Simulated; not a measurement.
# The crystal structure of Ta₄Pd₃Te₁₆

Ta₄Pd₃Te₁₆ (space group C2/m, No. 12); a = 21.290 Å, b = 3.713 Å, c = 17.677 Å and β = 120.9°. Cell and atoms were relaxed with PBEsol.

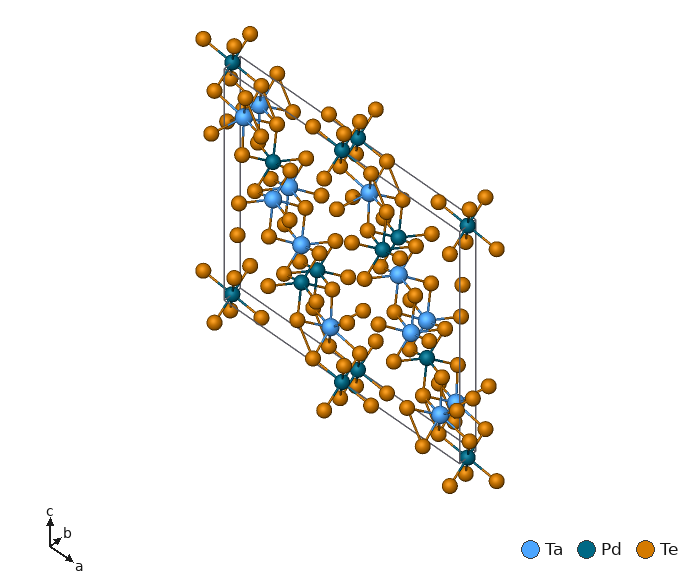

The frame is the conventional cell. Atoms beyond the cell are drawn where they complete the neighbours of those inside.

Of the 8 Ta atoms in the cell, 4 have eight Te neighbours, 2.82–2.92 Å away. The other 4 have six Te neighbours, 2.66–2.89 Å away. Of the 6 Pd atoms in the cell, 2 have six Te neighbours, 2.67–2.77 Å away, at the corners of a distorted octahedron. The other 4 have six Te neighbours, five at 2.70–2.73 Å and one at 2.91 Å. The bonds drawn link the atoms into layers; none run from one layer to the next.

The conventional cell holds 2 formula units in 1199.3 Å³, which makes a density of 8.54 g/cm³.

Measured cost: 13 s on 1 × NVIDIA GB200 with 32 threads of Arm Neoverse V2, shared host (cell relaxation, PBEsol, Ta4Te16Pd3, 23 atoms, k-mesh 8×8×2, cutoff 420 eV).
